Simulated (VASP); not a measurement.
## Core-hole spectrum of Ac2O3

Wanted: the near-edge structure of Ac2O3. The cell has space group P-3m1. The start is a cell from a database of measured crystal structures.

Method: LDA; plane waves and PAW (O, Ac, O), in the first sound run; inputs show where later runs differ, in VASP 6.6.1.

The database entry behind the starting cell is an old determination (1949), so it need not match the best structure at ambient conditions.

## 1. Starting point

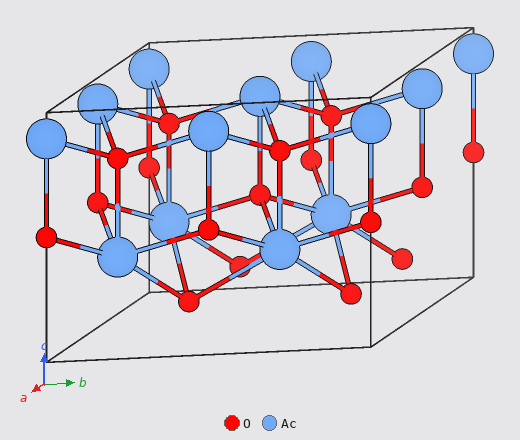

The cell as given, slightly off an axis (oxygen red, actinium blue). Some periodic images of atoms are drawn too.

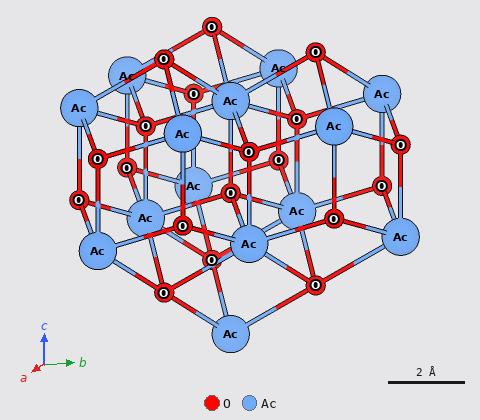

The atoms within 5 Å of the centre.

## 2. Supercell without a hole

The cell without a hole gives, with ICORELEVEL = 1, the Kohn-Sham core levels of the initial state. It is a supercell, which puts a hole 6.3 Å from its nearest image.

Contents of INCAR:

```
SYSTEM = Ac2O3
PREC = Accurate
ENCUT = 400
EDIFF = 1E-05
NELM = 100
ISMEAR = 0
SIGMA = 0.05
LREAL = .FALSE.
ALGO = Normal
GGA = CA
NBANDS = 100
LASPH = .TRUE.
LWAVE = .FALSE.
LCHARG = .FALSE.
KPAR = 2
NCORE = 4
ICORELEVEL = 1
```

Contents of POSCAR:

```
Ac2O3
1.0
    8.1600000000      0.0000000000      0.0000000000
   -4.0800000000      7.0667672948      0.0000000000
    0.0000000000      0.0000000000      6.3000000000
O Ac O
1 8 11
Direct
    0.3333333334      0.1666666666      0.3700000000
    0.3333333334      0.1666666666      0.7650000000
    0.3333333334      0.6666666666      0.7650000000
    0.8333333333      0.1666666666      0.7650000000
    0.8333333334      0.6666666666      0.7650000000
    0.1666666666      0.3333333334      0.2350000000
    0.1666666667      0.8333333334      0.2350000000
    0.6666666666      0.3333333334      0.2350000000
    0.6666666666      0.8333333334      0.2350000000
    0.3333333334      0.6666666666      0.3700000000
    0.8333333333      0.1666666666      0.3700000000
    0.8333333334      0.6666666666      0.3700000000
    0.1666666666      0.3333333334      0.6300000000
    0.1666666667      0.8333333334      0.6300000000
    0.6666666666      0.3333333334      0.6300000000
    0.6666666666      0.8333333334      0.6300000000
    0.0000000000      0.0000000000      0.0000000000
    0.0000000000      0.5000000000      0.0000000000
    0.5000000000      0.0000000000      0.0000000000
    0.5000000000      0.5000000000      0.0000000000
```

Contents of KPOINTS:

```
Automatic mesh
0
Gamma
3 3 3
0 0 0
```

PAW data sets: O, Ac and O (PBE family, release 64).

Started as:

```sh
$ mpirun -np 8 vasp_std
```

Output:

```text
[banner, memory and clock lines left out]
running    8 mpi-ranks, on    1 nodes
 distrk:  each k-point on    4 cores,    2 groups
 distr:  one band on    4 cores,    1 groups

 POSCAR found type information on POSCAR O AcO
 POSCAR found :  3 types and      20 ions
|                                                                             |
|               ----> ADVICE to this user running VASP <----                  |
|                                                                             |
|     You have a (more or less) 'large supercell' and for larger cells it     |
|     might be more efficient to use real-space projection operators.         |
|     Therefore, try LREAL= Auto in the INCAR file.                           |
|     Mind: For very accurate calculation, you might also keep the            |
|     reciprocal projection scheme (i.e. LREAL=.FALSE.).                      |
|                                                                             |

|                                                                             |
|               ----> ADVICE to this user running VASP <----                  |
|                                                                             |
|     You enforced a specific xc type in the INCAR file but a different       |
|     [... a line on the potential file left out ...]
|     I HOPE YOU KNOW WHAT YOU ARE DOING!                                     |
|                                                                             |

 LDA part: xc-table for (Slater(with rela. corr.)+CA(PZ))
 , standard interpolation
 POSCAR, INCAR and KPOINTS ok, starting setup
 FFT: planning ... GRIDC
 FFT: planning ... GRID_SOFT
 FFT: planning ... GRID
 WAVECAR not read
 entering main loop
       N       E                     dE             d eps       ncg     rms          rms(c)
DAV:   1     0.207388112889E+04    0.20739E+04   -0.54940E+04  1400   0.126E+03
DAV:   2     0.367121334741E+03   -0.17068E+04   -0.16470E+04  1504   0.441E+02
DAV:   3    -0.153439542427E+03   -0.52056E+03   -0.50417E+03  2112   0.208E+02
DAV:   4    -0.196252687180E+03   -0.42813E+02   -0.42577E+02  2248   0.717E+01
DAV:   5    -0.197471436203E+03   -0.12187E+01   -0.12165E+01  2640   0.115E+01    0.523E+01
DAV:   6    -0.174119628890E+03    0.23352E+02   -0.14069E+02  1632   0.333E+01    0.450E+01
DAV:   7    -0.174399793984E+03   -0.28017E+00   -0.21299E+01  2152   0.150E+01    0.253E+01
DAV:   8    -0.174128201353E+03    0.27159E+00   -0.44787E+00  1760   0.650E+00    0.440E+00
DAV:   9    -0.173899437353E+03    0.22876E+00   -0.11395E+00  1824   0.350E+00    0.625E-01
DAV:  10    -0.173914563299E+03   -0.15126E-01   -0.18962E-01  2160   0.122E+00    0.365E-01
DAV:  11    -0.173915246899E+03   -0.68360E-03   -0.27251E-02  2352   0.581E-01    0.234E-01
DAV:  12    -0.173914733789E+03    0.51311E-03   -0.53355E-03  1984   0.266E-01    0.975E-02
DAV:  13    -0.173914783736E+03   -0.49948E-04   -0.16806E-03  1864   0.127E-01    0.609E-02
DAV:  14    -0.173914724020E+03    0.59716E-04   -0.17501E-04  1848   0.554E-02    0.326E-02
DAV:  15    -0.173914713784E+03    0.10236E-04   -0.12672E-04  1928   0.342E-02    0.747E-03
DAV:  16    -0.173914714589E+03   -0.80496E-06   -0.75359E-06   928   0.113E-02
   1 F= -.17391471E+03 E0= -.17391471E+03  d E =-.315244E-20
```

The job ended after 57 s (8 MPI ranks of AMD EPYC 7R43, shared host; peak memory 1.5 GiB; 7.2 min of CPU time).

Lines that name or quote the potential files are left out of all logs, and their timing lines are given in words.

Parts of OUTCAR (step 2):

```text
ion  position               nearest neighbor table
   1  0.333  0.167  0.370-   2 2.49   7 2.50   8 2.50   6 2.50
   2  0.333  0.167  0.765-   1 2.49  14 2.50  15 2.50  13 2.50  19 2.78  20 2.78  17 2.78
   3  0.333  0.667  0.765-  10 2.49  13 2.50  16 2.50  14 2.50  20 2.78  19 2.78  18 2.78
   4  0.833  0.167  0.765-  11 2.49  16 2.50  13 2.50  15 2.50  19 2.78  17 2.78  18 2.78
   5  0.833  0.667  0.765-  12 2.49  15 2.50  14 2.50  16 2.50  18 2.78  17 2.78  20 2.78
   6  0.167  0.333  0.235-  13 2.49  10 2.50  11 2.50   1 2.50  18 2.78  17 2.78  20 2.78
   7  0.167  0.833  0.235-  14 2.49   1 2.50  12 2.50  10 2.50  19 2.78  17 2.78  18 2.78
   8  0.667  0.333  0.235-  15 2.49  12 2.50   1 2.50  11 2.50  20 2.78  19 2.78  18 2.78
   9  0.667  0.833  0.235-  16 2.49  11 2.50  10 2.50  12 2.50  19 2.78  20 2.78  17 2.78
  10  0.333  0.667  0.370-   3 2.49   6 2.50   9 2.50   7 2.50
  11  0.833  0.167  0.370-   4 2.49   9 2.50   6 2.50   8 2.50
  12  0.833  0.667  0.370-   5 2.49   8 2.50   7 2.50   9 2.50
  13  0.167  0.333  0.630-   6 2.49   3 2.50   4 2.50   2 2.50
  14  0.167  0.833  0.630-   7 2.49   2 2.50   5 2.50   3 2.50
  15  0.667  0.333  0.630-   8 2.49   5 2.50   2 2.50   4 2.50
  16  0.667  0.833  0.630-   9 2.49   4 2.50   3 2.50   5 2.50
  17  0.000  0.000  0.000-   4 2.78   7 2.78   6 2.78   5 2.78   2 2.78   9 2.78
  18  0.000  0.500  0.000-   5 2.78   6 2.78   4 2.78   7 2.78   3 2.78   8 2.78
  19  0.500  0.000  0.000-   2 2.78   9 2.78   7 2.78   4 2.78   8 2.78   3 2.78
  20  0.500  0.500  0.000-   3 2.78   8 2.78   2 2.78   9 2.78   5 2.78   6 2.78

  LATTYP: Found a hexagonal cell.
 ALAT       =     8.1600000000
 C/A-ratio  =     0.7720588235

 Subroutine GETGRP returns: Found  6 space group operations
 (whereof  2 operations were pure point group operations)

The static configuration has the point symmetry C_1h.
 The point group associated with its full space group is C_3v.

 Found      7 irreducible k-points:

   k-points           NKPTS =      7   k-points in BZ     NKDIM =      7   number of bands    NBANDS=    100

   dimension x,y,z NGX =    54 NGY =   54 NGZ =   42
   dimension x,y,z NGXF=   108 NGYF=  108 NGZF=   84

   ENCUT  =  400.0 eV  29.40 Ry    5.42 a.u.  13.31 13.31 10.27*2*pi/ulx,y,z

   NELECT =     160.0000    total number of electrons

 k-points in reciprocal lattice and weights: Automatic mesh
   0.00000000  0.00000000  0.00000000       0.037
   0.33333333 -0.00000000  0.00000000       0.222
   0.33333333  0.33333333  0.00000000       0.074
   0.00000000  0.00000000  0.33333333       0.074
   0.33333333 -0.00000000  0.33333333       0.222
   0.00000000  0.33333333  0.33333333       0.222
   0.33333333  0.33333333  0.33333333       0.148

 the core state eigenenergies are
   1-  1s   -499.2162
   2-  1s-107044.9158  2s -19746.0468  2p -16568.8674  3s  -4913.8458  3p  -4024.7167
       3d  -3216.7462  4s  -1210.8545  4p   -920.2214  4d   -615.2237  4f   -287.0727
       5s   -249.0351  5p   -161.4433  5d    -66.5706
   3-  1s-107044.9158  2s -19746.0468  2p -16568.8674  3s  -4913.8458  3p  -4024.7167
       3d  -3216.7462  4s  -1210.8545  4p   -920.2214  4d   -615.2237  4f   -287.0727
       5s   -249.0351  5p   -161.4433  5d    -66.5706
   4-  1s-107044.9158  2s -19746.0468  2p -16568.8674  3s  -4913.8458  3p  -4024.7167
       3d  -3216.7462  4s  -1210.8545  4p   -920.2214  4d   -615.2237  4f   -287.0727
       5s   -249.0351  5p   -161.4433  5d    -66.5706
   5-  1s-107044.9158  2s -19746.0468  2p -16568.8674  3s  -4913.8458  3p  -4024.7167
       3d  -3216.7462  4s  -1210.8545  4p   -920.2214  4d   -615.2237  4f   -287.0727
       5s   -249.0351  5p   -161.4433  5d    -66.5706
   6-  1s-107044.9158  2s -19746.0468  2p -16568.8674  3s  -4913.8458  3p  -4024.7166
       3d  -3216.7462  4s  -1210.8545  4p   -920.2214  4d   -615.2237  4f   -287.0727
       5s   -249.0351  5p   -161.4433  5d    -66.5706
   7-  1s-107044.9158  2s -19746.0468  2p -16568.8674  3s  -4913.8458  3p  -4024.7166
       3d  -3216.7462  4s  -1210.8545  4p   -920.2214  4d   -615.2237  4f   -287.0727
       5s   -249.0351  5p   -161.4433  5d    -66.5706
   8-  1s-107044.9158  2s -19746.0468  2p -16568.8674  3s  -4913.8458  3p  -4024.7166
       3d  -3216.7462  4s  -1210.8545  4p   -920.2214  4d   -615.2237  4f   -287.0727
       5s   -249.0351  5p   -161.4433  5d    -66.5706
   9-  1s-107044.9158  2s -19746.0468  2p -16568.8674  3s  -4913.8458  3p  -4024.7167
       3d  -3216.7462  4s  -1210.8546  4p   -920.2214  4d   -615.2238  4f   -287.0727
       5s   -249.0351  5p   -161.4433  5d    -66.5706
  10-  1s   -499.2162
  11-  1s   -499.2162
  12-  1s   -499.2162
  13-  1s   -499.2161
  14-  1s   -499.2161
  15-  1s   -499.2161
  16-  1s   -499.2162
  17-  1s   -499.5666
  18-  1s   -499.5668
  19-  1s   -499.5666
  20-  1s   -499.5666

 E-fermi :   4.9341

 k-point     1 :       0.0000    0.0000    0.0000
  band No.  band energies     occupation
    ...
     76       4.1400      2.00000
     77       4.1887      2.00000
     78       4.1887      2.00000
     79       4.1887      2.00000
     80       4.2551      2.00000
     81       7.8650      0.00000
     82       7.8650      0.00000
     83       7.8650      0.00000
     84       8.0230      0.00000
     85       9.0428      0.00000
    ...

 k-point     2 :       0.3333   -0.0000    0.0000
  band No.  band energies     occupation
    ...
     76       4.0403      2.00000
     77       4.0913      2.00000
     78       4.1387      2.00000
     79       4.3508      2.00000
     80       4.3508      2.00000
     81       8.1297      0.00000
     82       8.1967      0.00000
     83       8.1967      0.00000
     84       8.7140      0.00000
     85       8.9644      0.00000
    ...

 k-point     3 :       0.3333    0.3333    0.0000
  band No.  band energies     occupation
    ...
     76       3.8991      2.00000
     77       4.1206      2.00000
     78       4.1206      2.00000
     79       4.1206      2.00000
     80       4.6138      2.00000
     81       8.5342      0.00000
     82       8.6368      0.00000
     83       8.6368      0.00000
     84       8.6368      0.00000
     85       8.6997      0.00000
    ...

  Total      -22.4187794    -22.4187794    -24.8375751     -0.0000000      0.0000000      0.0000000
  in kB      -98.8714827    -98.8714827   -109.5388754     -0.0000000      0.0000000      0.0000000
  external PRESSURE =    -102.4272803 kB  Pullay stress =       0.0000000 kB

  energy-cutoff  :      400.00
  volume of cell :      363.29
      direct lattice vectors                 reciprocal lattice vectors
     8.160000000  0.000000000  0.000000000     0.122549020  0.070753709  0.000000000
    -4.080000000  7.066767295  0.000000000     0.000000000  0.141507419  0.000000000
     0.000000000  0.000000000  6.300000000     0.000000000  0.000000000  0.158730159

 POSITION                                       TOTAL-FORCE (eV/Angst)
 -----------------------------------------------------------------------------------
      2.04000      1.17779      2.33100        -0.000000     -0.000000     -0.910466
      2.04000      1.17779      4.81950        -0.000000     -0.000000     -1.797081
      0.00000      4.71118      4.81950        -0.000007     -0.000004     -1.797073
      6.12000      1.17779      4.81950        -0.000000      0.000008     -1.797073
      4.08000      4.71118      4.81950         0.000007     -0.000004     -1.797073
     -0.00000      2.35559      1.48050        -0.000016      0.000009      1.797068
     -2.04000      5.88897      1.48050         0.000000     -0.000019      1.797068
      4.08000      2.35559      1.48050         0.000016      0.000009      1.797068
      2.04000      5.88897      1.48050        -0.000000     -0.000000      1.797096
      0.00000      4.71118      2.33100        -0.000009     -0.000005     -0.910472
      6.12000      1.17779      2.33100        -0.000000      0.000010     -0.910472
      4.08000      4.71118      2.33100         0.000009     -0.000005     -0.910472
     -0.00000      2.35559      3.96900        -0.000007      0.000004      0.910469
     -2.04000      5.88897      3.96900        -0.000000     -0.000008      0.910469
      4.08000      2.35559      3.96900         0.000007      0.000004      0.910469
      2.04000      5.88897      3.96900        -0.000000     -0.000000      0.910464
      0.00000      0.00000      0.00000         0.000005      0.000003      0.000001
     -2.04000      3.53338      0.00000        -0.000000     -0.000000      0.000008
      4.08000      0.00000      0.00000        -0.000005      0.000003      0.000001
      2.04000      3.53338      0.00000        -0.000000     -0.000005      0.000001
 -----------------------------------------------------------------------------------
    total drift:                                0.000013     -0.000008      0.000007

  FREE ENERGIE OF THE ION-ELECTRON SYSTEM (eV)
  ---------------------------------------------------
  free  energy   TOTEN  =      -173.9147145894 eV

  energy  without entropy=     -173.9147145894  energy(sigma->0) =     -173.91471459

[... 3 further parts left out ...]
```

These are scalar-relativistic Kohn-Sham levels of the ground state, with no core hole, so they are not binding energies. The PAW data sets were made with PBE, a small mismatch for LDA.

Numbers from this step:

```yaml
free_energy_toten: -173.9147 eV
fermi_energy: 4.934 eV
pressure: -10.24 GPa
```

The two shallowest core shells, for the first atom of each element alone. Core levels, by row:

| atom | shell | level below the valence-band top (eV) |
| --- | --- | --- |
| O1 | 1s | 503.8 |
| Ac2 | 5p | 166.1 |
| Ac2 | 5d | 71.18 |
| O17 | 1s | 504.2 |

(Continued in part 2 of 3.)

[Lines on the potential files, build, host, timing and source positions are cut from VASP's logs without a mark.]

[Logs are printed without paths, hosts, clocks, repeated set-up lines and the standing remarks that a program may print on its own settings, such as how far it seeks lower states.]

[Hosts, paths, dates, database ids (printed as entryN), source tags and the programs' standing remarks are cut or masked in the printed files.]
